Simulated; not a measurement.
# From PBE to G0W0: HfS2 (layers cut from the bulk crystal)

Wanted: the gap of HfS2 (layers cut from the bulk crystal) with a many-body correction, and the time that it takes.

Method: PBE, then G0W0 on it, plane waves, PAW.

### 1. Set-up

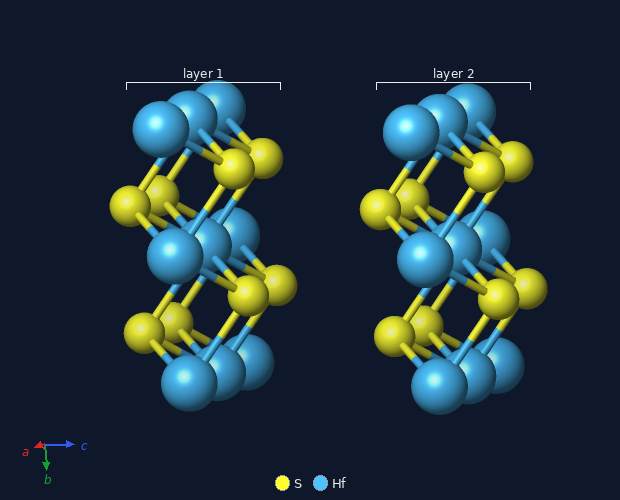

The cell as given, from the side, with the c axis across the page (sulfur yellow, hafnium blue). 2×2×1 cells are drawn. Some periodic images of atoms are drawn too.

The cell holds 6 atoms: 4 S and 2 Hf. Cell: a = 3.640 Å, b = 3.640 Å, c = 45.000 Å, α = 90.0°, β = 90.0°, γ = 120.0°. It derives from HfS2. Regions: layer 1, 3 atoms (2 S and 1 Hf); layer 2, 3 atoms (2 S and 1 Hf). Vacuum lies along c.

The start is a generated structure, not a measured one. At the settings of the band run the largest force is still 0.08 eV/Å. Spin-orbit coupling is left out unless a step names it. The Coulomb interaction is cut off across the vacuum.

### 2. Relaxing the structure

The structure is relaxed first.

This step: DFT, PBE-D3(BJ), plane waves, PAW; PAW set soft_1.

File input.yaml:

```yaml
crystal:
  lattice:
    - [3.63966418, 0.0, 0.0]
    - [-1.81983209, 3.1520416411, 0.0]
    - [0.0, 0.0, 45.0]
  atoms:
    - { symbol: S, position: [0.33333333, 0.66666666, 0.4009514563] }
    - { symbol: Hf, position: [0.0, 0.0, 0.4327159756] }
    - { symbol: S, position: [0.66666667, 0.33333334, 0.4644804862] }
    - { symbol: S, position: [0.33333333, 0.66666666, 0.5355195138] }
    - { symbol: Hf, position: [0.0, 0.0, 0.5672840244] }
    - { symbol: S, position: [0.66666667, 0.33333334, 0.5990485437] }
  periodic: [true, true, false]
kpoints:
  mp_grid: { grid: [6, 6, 1] }
hamiltonian:
  xc: pbe
  dispersion: d3bj
  pseudopotentials: { kind: paw, paw: { folder: soft_1 } }
scf:
  occupations: { method: fermi_dirac, width: 0.02 }
relax:
  f_tol: 0.01
  max_steps: 100
  cell: {}
```

Command:

```bash
> dft run input.yaml --threads 4 --pin off --max-ram 17510MiB --backend cpu --events-out ev --progress --plain --runs-dir out
```

Numbers of over 12 decimals in the logs are rounded to 6 here.

What it wrote:

```text
Engine: dft, aarch64-unknown-linux-gnu
Pseudopotentials: kind: paw
Pseudopotential: S, paw, valence charge 6, recommended cutoff 420 eV (normal), soft_1/S.paw
Pseudopotential: Hf, paw, valence charge 26, recommended cutoff 420 eV (normal), soft_1/Hf.paw
Functional definition: PBE
  parameter kappa = 0.804
  parameter beta = 0.066725
  exchange = pbe_x(kappa = kappa, mu = beta*pi^2/3)
  correlation = pbe_c(beta = beta)
Crystal: 6 atoms, lattice volume = 516.257 Å³
Basis set: ecut = 420 eV, 9955 PW (Γ), exchange–correlation on 50×50×640 points (8 copies of the dense FFT grid, shifted against one another)
Bands: 46, of which v1, the nominal top of the filled ones, is band 38 counted from 1 (37 counted from 0)
Symmetry: 12 space group operations
Space group: P-3m1 (ITA 164), of the structure as read, at distance tolerance 8.0e-5 Å
k-points: 7 of 36
Non-local potential: S, projectors of the file, l = 0: 2, l = 1: 2, l = 2: 1
Non-local potential: Hf, projectors of the file, l = 0: 3, l = 1: 2, l = 2: 2, l = 3: 3
PAW form: soft (Blöchl's): semilocal exchange-correlation on the pseudo side does not see the compensation charge
PAW one-centre angular grid: S, 110 points (default); XC on 64 Gauss nodes
PAW one-centre angular grid: Hf, 590 points (default); XC on 64 Gauss nodes
Initial density: superposition of atomic densities (neutral atoms: chi_scale 0, normalization atom)
Initial wavefunctions: pseudopotential atomic-orbital guess
Functional: x = pbe(κ = 0.804, μ = 0.219515), c = pbe(β = 0.066725)
SCF iter   1: F=—  HF=-35065.472005 eV  |F-HF|=—  |Δ(HF+E_count)|=         —  Δρ=2.72e-2  dr2=6.15e0  ethr=3.10e-3  ⟨swp⟩=17.3  Hψ=2202  notcnv=0
preconditioner: auto → Resta (q_TF=auto, 1.983 Å⁻¹)  ε∞=2.2  [insulator: Δε(μ)=2.249 eV  Ē_g=11.550 eV  σ=0.020 eV  W_gap=1.00  n_scr=28 (ndim 8)  ℏωp=12.7 eV  f_vac=0.722  D(μ)=0.00/eV (n_scr^D=0)  ε∞_Penn≈2.2  vacuum switching on, ρ_ref=9.7e-3 e/Å³]
SCF iter   2: F=—  HF=-35063.775634 eV  |F-HF|=—  |Δ(HF+E_count)|=    1.70e0  Δρ=1.06e-2  dr2=6.62e-1  ethr=3.10e-3  ⟨swp⟩=4.4  Hψ=842  notcnv=0  defer=16
SCF iter   3: F=—  HF=-35063.675010 eV  |F-HF|=—  |Δ(HF+E_count)|=   1.01e-1  Δρ=5.34e-3  dr2=1.42e-1  ethr=8.71e-4  ⟨swp⟩=3.9  Hψ=720  notcnv=0  defer=16
SCF iter   4: F=—  HF=-35063.664778 eV  |F-HF|=—  |Δ(HF+E_count)|=   1.02e-2  Δρ=2.36e-3  dr2=1.64e-2  ethr=1.86e-4  ⟨swp⟩=4.3  Hψ=804  notcnv=0  defer=16
SCF iter   5: F=—  HF=-35063.668733 eV  |F-HF|=—  |Δ(HF+E_count)|=   3.96e-3  Δρ=3.49e-4  dr2=8.41e-4  ethr=2.16e-5  ⟨swp⟩=2.4  Hψ=635  notcnv=0  defer=16
SCF iter   6: F=—  HF=-35063.668371 eV  |F-HF|=—  |Δ(HF+E_count)|=   3.62e-4  Δρ=1.44e-4  dr2=2.26e-4  ethr=1.11e-6  ⟨swp⟩=3.3  Hψ=790  notcnv=0  defer=16
SCF iter   7: F=—  HF=-35063.668411 eV  |F-HF|=—  |Δ(HF+E_count)|=   3.94e-5  Δρ=9.79e-5  dr2=2.68e-4  ethr=2.97e-7  ⟨swp⟩=3.3  Hψ=601  notcnv=0  defer=16
SCF iter   8: F=—  HF=-35063.668377 eV  |F-HF|=—  |Δ(HF+E_count)|=   3.35e-5  Δρ=3.08e-5  dr2=1.30e-5  ethr=2.97e-7  ⟨swp⟩=2.4  Hψ=378  notcnv=0  defer=16
SCF iter   9: F=—  HF=-35063.668481 eV  |F-HF|=—  |Δ(HF+E_count)|=   1.04e-4  Δρ=1.37e-5  dr2=6.34e-7  ethr=1.72e-8  ⟨swp⟩=3.1  Hψ=667  notcnv=0  defer=16
SCF iter  10: F=—  HF=-35063.668482 eV  |F-HF|=—  |Δ(HF+E_count)|=   7.77e-7  Δρ=1.29e-5  dr2=6.26e-7  ethr=1.32e-10  ⟨swp⟩=8.1  Hψ=1839  notcnv=0
SCF iter  11: F=-35063.668482 eV  HF=-35063.668482 eV  |F-HF|=7.21e-9  |Δ(HF+E_count)|=   1.88e-7  Δρ=2.31e-6  dr2=2.32e-8  ethr=1.32e-10  ⟨swp⟩=4.1  Hψ=1715  notcnv=0
SCF 1 converged in 11 iterations: F = -35063.668482 eV  dr2 = 2.32e-8
  greatest PAW one-centre occupation: 0.999 electrons in one spin orbital (limit 2), on the Hf atom at site 4 (counted from 0), in its partial waves of l = 0
relax step   1: F+E_penalty+E_count = -35063.66848198 eV  Δ(F+E_penalty+E_count) = +0.000e0 eV  max|allowed force component| = 2.312e-1 eV/Å  Δτ_max = 0.0000 Å  P = -0.402 N/m  Ω = 516.257 Å³  fix = [c, alpha, beta]  reactions: c -0.000 N/m  (11 SCF iters, dr2 threshold 1.00e-7 eV, accepted)
[...]
relax step   2: F+E_penalty+E_count = -35063.67467339 eV  Δ(F+E_penalty+E_count) = -6.191e-3 eV  max|allowed force component| = 3.611e-1 eV/Å  Δτ_max = 0.1915 Å  P = -0.587 N/m  Ω = 504.998 Å³  energy of the carried Pulay correction = +6.213e-4 eV  fix = [c, alpha, beta]  reactions: c -0.000 N/m  (9 SCF iters, dr2 threshold 6.00e-7 eV, accepted)
[...]
relax step   3: F+E_penalty+E_count = -35063.69649514 eV  Δ(F+E_penalty+E_count) = -2.182e-2 eV  max|allowed force component| = 1.406e-2 eV/Å  Δτ_max = 0.0387 Å  P = -0.306 N/m  Ω = 511.156 Å³  energy of the carried Pulay correction = +2.798e-4 eV  fix = [c, alpha, beta]  reactions: c -0.000 N/m  (7 SCF iters, dr2 threshold 6.00e-7 eV, accepted)
[...]
relax step   4: F+E_penalty+E_count = -35063.69682143 eV  Δ(F+E_penalty+E_count) = -3.263e-4 eV  max|allowed force component| = 1.130e-2 eV/Å  Δτ_max = 0.0092 Å  P = -0.135 N/m  Ω = 510.247 Å³  energy of the carried Pulay correction = +3.299e-4 eV  fix = [c, alpha, beta]  reactions: c -0.000 N/m  (7 SCF iters, dr2 threshold 6.55e-8 eV, accepted)
[...]
relax step   5: F+E_penalty+E_count = -35063.69691312 eV  Δ(F+E_penalty+E_count) = -9.169e-5 eV  max|allowed force component| = 3.526e-3 eV/Å  Δτ_max = 0.0061 Å  P = +0.002 N/m  Ω = 509.580 Å³  energy of the carried Pulay correction = +3.668e-4 eV  fix = [c, alpha, beta]  reactions: c +0.000 N/m  (7 SCF iters, dr2 threshold 1.28e-8 eV, accepted)
[...]
relax step   6: F+E_penalty+E_count = -35063.69655641 eV  Δ(F+E_penalty+E_count) = +3.567e-4 eV  max|allowed force component| = 3.413e-3 eV/Å  Δτ_max = 0.0000 Å  P = -0.002 N/m  Ω = 509.580 Å³  fix = [c, alpha, beta]  reactions: c -0.000 N/m  stress off target by 1.96e-3 N/m on what of the cell is left free  SCF on the basis re-selected at this cell (its energy is not comparable with the rows above)  (7 SCF iters)
basis re-selected at this cell: Δ(F+E_penalty+E_count) = +3.567e-4 eV, ΔP = -0.004 N/m vs the last step (what re-selecting the basis moved, of the pressure what is left beyond the Pulay correction that the steps carried, after the strain that the cell walked since its last selection, with what the two solves' SCF thresholds leave and, on support functions, any second-order correction that the steps lacked; it is no m [...]
SCF converged after 7 iterations
Free energy (F): -35063.696556 eV
Harris-Foulkes:  -35063.696556 eV  (|F-HF|=1.75e-10)
Internal energy: -35063.696556 eV  (E = F + TS)
E sigma→0 (E₀):  -35063.696556 eV
Fermi energy:    -5.755098 eV
--- Per-component energies (eV) ---
  E_band       = -1580.649074
  E_kinetic    = 1232.901109
  E_local      = -375550.862467  (includes V_loc(G=0)·N_el)
  E_nonlocal   = 260.163225
  E_hartree    = 186737.179027
  E_xc         = -888.015155
  E_vxc        = -839.397721  (∫ρ·V_xc dr)
  E_paw        = -17829.692375  (= ΣΔE_a)
  E_vpaw       = -157.810765  (= ΣTr[D̂ρ^β])
  E_aug_tail   = 0.000164  (compensation charges beyond the density's cutoff)
  E_ewald      = 170976.314085
  E_disp       = -1.684168  (pairwise vdW)
  E_smearing   = -0.000000  (= −TS)
  E_closure    = 0.000000  (closes the sum)
  Σ components = -35063.696556   (vs F -35063.696556, Δ=0.00e0)
--- Forces (eV/Å), atoms counted from 1 ---
  atom   1  S      0.00000000    -0.00000000     0.00341284
  atom   2  Hf     0.00000000     0.00000000     0.00118124
  atom   3  S      0.00000000     0.00000000    -0.00320143
  atom   4  S      0.00000000    -0.00000000     0.00320143
  atom   5  Hf    -0.00000000    -0.00000000    -0.00118124
  atom   6  S     -0.00000000     0.00000000    -0.00341284
  max |Σ_I F_I| component: 1.30e-18 eV/Å
--- 2D stress c σ (N/m, compression-positive) ---
       -0.001964      -0.000000      -0.000000
       -0.000000      -0.001964      -0.000000
       -0.000000      -0.000000      -0.000000
  P = ½ c Tr σ = -0.0020 N/m
--- Relaxed structure (5 steps of the walk, 5 accepted, 1 SCFs on fresh bases) ---
  F+E_penalty+E_count = -35063.69655641 eV   max|allowed force component| = 3.413e-3 eV/Å   (the final SCF, on the basis selected at the relaxed cell)
  cell:  # Å, volume = 509.5803 Å³
    - [3.616053, 0.0, 0]
    - [-1.808026, 3.131593, 0]
    - [0, 0, 45.0]
  atoms:
    - { symbol: S, position: [0.333333, 0.666667, 0.403359] }
    - { symbol: Hf, position: [2.7340158406759706e-18, 0, 0.435704] }
    - { symbol: S, position: [0.666667, 0.333333, 0.467985] }
    - { symbol: S, position: [0.333333, 0.666667, 0.532015] }
    - { symbol: Hf, position: [-2.7340158406759656e-18, 0, 0.564296] }
    - { symbol: S, position: [0.666667, 0.333333, 0.596641] }
```

It took 15 s on 4 threads of Arm Neoverse V2, shared host; peak memory 0.94 GiB.

Step by step:

```csv
step,energy less that of the first step (eV),largest force component (eV/Å),volume (Å³)
1,0.0000,0.2312,516.26
2,-0.0062,0.3611,505.00
3,-0.0280,0.0141,511.16
4,-0.0283,0.0113,510.25
5,-0.0284,0.0035,509.58
6*,-0.0281,0.0034,509.58
```

Relaxation steps marked * repeat the geometry before them on a plane-wave basis chosen anew for their cell, so energy and pressure can jump there.

The run keeps the 12 symmetry operations that it works with, so distortions that break them were not tested.

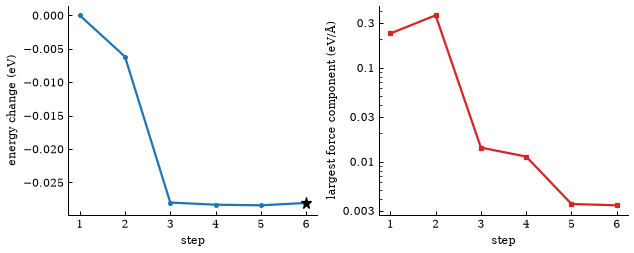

Energy and largest force along the relaxation. Stars mark steps on a basis chosen anew.

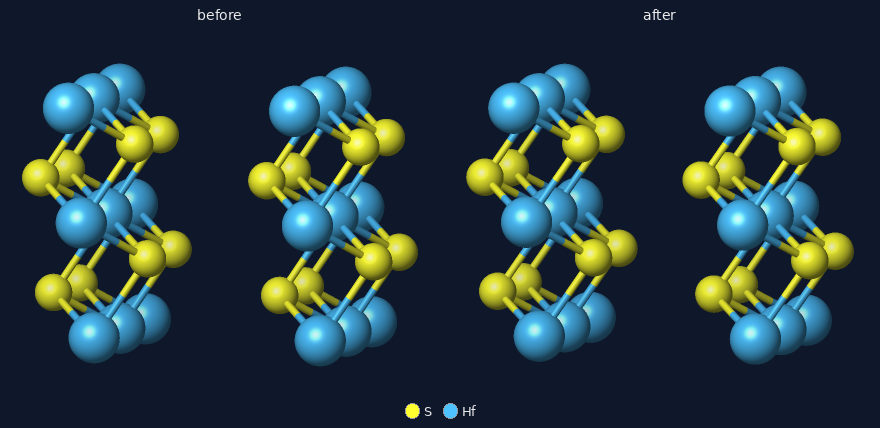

The structure before and after the relaxation, drawn at the same scale.

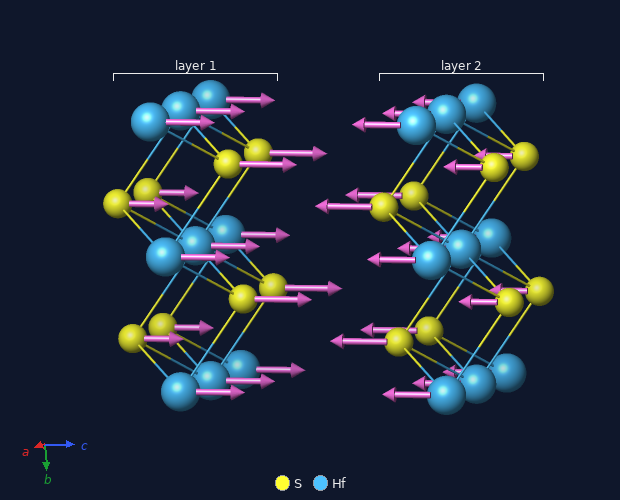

Displacements in the relaxation, exaggerated, measured against the changing cell; the longest in the cell stands for 0.16 Å. 2×2×1 cells are drawn. Some periodic images of atoms are drawn too.

```csv
cell as run,before,after,change
a (Å),3.640,3.616,-0.6 %
b (Å),3.640,3.616,-0.6 %
```

The atoms that moved most (Å, along periodic axes as changes of fractional coordinates times the final cell, across vacuum about the mean position):

```csv
atom,dx,dy,dz,length
S4,0.000,0.000,-0.158,0.158
S3,0.000,0.000,0.158,0.158
Hf2,0.000,0.000,0.134,0.134
Hf5,0.000,0.000,-0.134,0.134
S6,0.000,0.000,-0.108,0.108
S1,0.000,0.000,0.108,0.108
```

Final coordinates:

```xyz
6
Lattice="3.6161 0.0000 0.0000 -1.8080 3.1316 0.0000 0.0000 0.0000 45.0000" Properties=species:S:1:pos:R:3
S     0.0000    2.0877   18.1512
Hf    0.0000    0.0000   19.6067
S     1.8080    1.0439   21.0593
S     0.0000    2.0877   23.9407
Hf    0.0000    0.0000   25.3933
S     1.8080    1.0439   26.8488
```

### 3. Bands along the symmetry lines

Levels along a band path and on the mesh show where this functional puts the band edges.

This step: DFT, PBE, plane waves, PAW; PAW set soft_1.

The cell differs from the one that the last finished run ended in (c 45.000 → 40.600 Å).

File input.yaml:

```yaml
crystal:
  lattice:
    - [3.6160526248, 0.0, 0.0]
    - [-1.8080263124, 3.1315934345, 0.0]
    - [0.0, 0.0, 40.6]
  atoms:
    - { symbol: S, position: [0.3333333333, 0.6666666667, 0.3928857554] }
    - { symbol: Hf, position: [0.0, 0.0, 0.4287355543] }
    - { symbol: S, position: [0.6666666667, 0.3333333333, 0.4645152902] }
    - { symbol: S, position: [0.3333333333, 0.6666666667, 0.5354847098] }
    - { symbol: Hf, position: [0.0, 0.0, 0.5712644457] }
    - { symbol: S, position: [0.6666666667, 0.3333333333, 0.6071142446] }
  periodic: [true, true, false]
kpoints:
  mp_grid: { grid: [6, 6, 1] }
  band_path:
    path:
      - [0, 0, 0]
      - [0.5, 0, 0]
      - [0.3333333333333, 0.3333333333333, 0]
      - [0, 0, 0]
    npoints: 10
hamiltonian:
  xc: pbe
  pseudopotentials: { kind: paw, paw: { folder: soft_1 } }
scf:
  occupations: { method: fermi_dirac, width: 0.02 }
  n_extra_bands: 6
output:
  eigenvalues: true
  forces: true
  stress: true
  write_density: true
  write_potential: true
  elf: true
  volumetric_format: npy
```

What it wrote:

```text
[...]
Crystal: 6 atoms, lattice volume = 459.755 Å³
Basis set: ecut = 420 eV, 8871 PW (Γ), exchange–correlation on 50×50×576 points (8 copies of the dense FFT grid, shifted against one another)
Bands: 44, of which v1, the nominal top of the filled ones, is band 38 counted from 1 (37 counted from 0)
Symmetry: 12 space group operations
[...]
k-points: 7 of 36
[...]
SCF iter   1: F=—  HF=-35063.767118 eV  |F-HF|=—  |Δ(HF+E_count)|=         —  Δρ=2.86e-2  dr2=6.00e0  ethr=3.10e-3  ⟨swp⟩=17.4  Hψ=2157  notcnv=0
[...]
SCF iter  10: F=-35062.012396 eV  HF=-35062.012395 eV  |F-HF|=2.30e-8  |Δ(HF+E_count)|=   1.24e-7  Δρ=2.12e-6  dr2=2.30e-8  ethr=1.32e-10  ⟨swp⟩=28.9  Hψ=3957  notcnv=0
SCF 1 converged in 10 iterations: F = -35062.012396 eV  dr2 = 2.30e-8
[...]
NSCF: frozen V_eff on 31 k-points
SCF converged after 10 iterations
Free energy (F): -35062.012396 eV
[...]
Internal energy: -35062.012396 eV  (E = F + TS)
E sigma→0 (E₀):  -35062.012396 eV
Fermi energy:    -5.755267 eV
[...]
--- Forces (eV/Å), atoms counted from 1 ---
  atom   1  S     -0.00000000    -0.00000000    -0.08333624
  atom   2  Hf    -0.00000000    -0.00000000    -0.07488455
  atom   3  S     -0.00000000     0.00000000    -0.03111808
  atom   4  S     -0.00000000    -0.00000000     0.03111808
  atom   5  Hf     0.00000000     0.00000000     0.07488455
  atom   6  S     -0.00000000     0.00000000     0.08333624
  max |Σ_I F_I| component: 3.70e-17 eV/Å
--- 2D stress c σ (N/m, compression-positive) ---
        2.575749      -0.000000       0.000000
       -0.000000       2.575749       0.000000
        0.000000       0.000000       0.000000
  P = ½ c Tr σ = 2.5757 N/m
--- Band table (eV; the first three rows and the last of 7) ---
  k-point 0: bands = [... 34 lower, -6.4044, -6.4044, -6.3194, -6.3194, -4.3097, -4.3097, -4.2826, -4.2826, ... 2 higher]
  k-point 1: bands = [... 34 lower, -7.0810, -7.0070, -6.8921, -6.5520, -4.4488, -4.4263, -3.5240, -3.5132, ... 2 higher]
  k-point 2: bands = [... 34 lower, -7.5056, -7.4729, -7.3360, -7.0444, -4.9876, -4.9197, -2.6240, -2.5718, ... 2 higher]
  k-point 6: bands = [... 34 lower, -8.3464, -8.1529, -8.1529, -8.0220, -3.5890, -3.4805, -2.8498, -2.8498, ... 2 higher]
```

Elapsed: 6.3 s, on 4 threads; peak memory 0.91 GiB.

Numbers from this step:

| Property | Result |
| --- | --- |
| filled bands | 38 |
| gap | 1.136 eV |
| valence top at | Γ |
| conduction bottom at | M |
| least direct gap | 2.001 eV |
| cell height | 40.6 Å |
| thickness between outer atoms | 8.698 Å |
| ionisation potential (top face) | 6.319 eV |
| electron affinity (top face) | 5.183 eV |

Over mesh and path the gap is 1.136 eV, from k = Γ to k = (0.500, 0.000, 0.000). The least direct gap found is 2.001 eV, at k = (0.250, 0.000, 0.000).

The electronic bands at the labelled points (eV, zero at the top of the highest nominally filled band):

| point | band 35 | band 36 | band 37 | band 38 | band 39 | band 40 | band 41 | band 42 |
| --- | --- | --- | --- | --- | --- | --- | --- | --- |
| Γ | -0.09 | -0.09 | 0.00 | 0.00 | 2.01 | 2.01 | 2.04 | 2.04 |
| M | -1.64 | -1.17 | -1.05 | -1.02 | 1.14 | 1.21 | 4.13 | 4.14 |
| K | -2.03 | -1.83 | -1.83 | -1.70 | 2.73 | 2.84 | 3.47 | 3.47 |
| Γ | -0.09 | -0.09 | 0.00 | 0.00 | 2.01 | 2.01 | 2.04 | 2.04 |

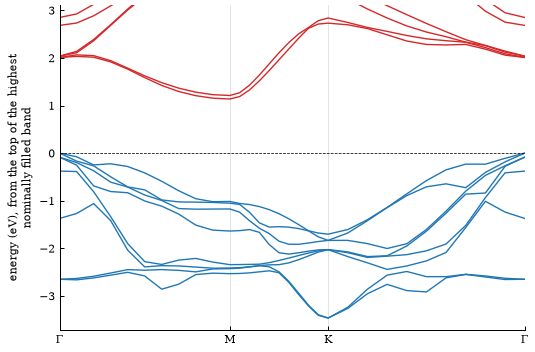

Electronic bands along the path; lines of filled and empty bands in two colours.

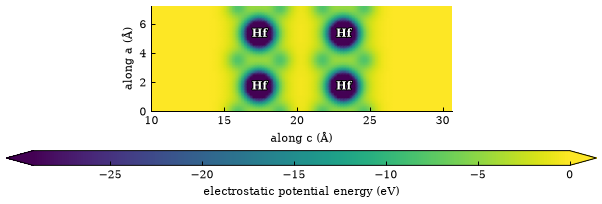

Electrostatic potential energy in the ca plane at fractional y = 0.000, with atoms of Hf within 0.2 Å of it. With pseudopotentials it is smooth inside the atoms' cores, unlike the true potential. The map starts off the cell's origin, so that atoms lie inside it. The far vacuum is left out of the map.

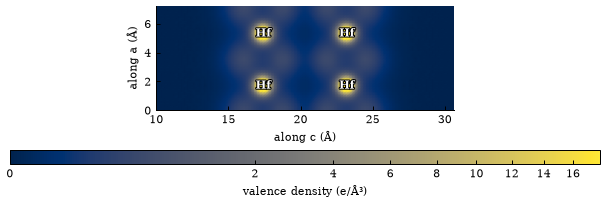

Valence density in the ca plane at fractional y = 0.000, with atoms of Hf within 0.2 Å of it. It is the smooth field of the valence electrons, not physical close to the nuclei. The map starts off the cell's origin, so that atoms lie inside it. The colour scale is stretched toward low values. The far vacuum is left out of the map.

[end of part 1 of 2]

[Paths, hosts, dates, memory and timing lines, banners, echoed tables and standing remarks are left out of the program output.]

[Logs are printed without paths, hosts, clocks, repeated set-up lines and the standing remarks that a program may print on its own settings, such as how far it seeks lower states.]

[Runs of the session that timed out or met a known fault of the program may be left out.]

[Cells called generated may have been cut or substituted from an entry of the Crystallography Open Database or the Materials Project.]

[Hosts, paths, dates, database ids (printed as entryN), source tags and the programs' standing remarks are cut or masked in the printed files.]
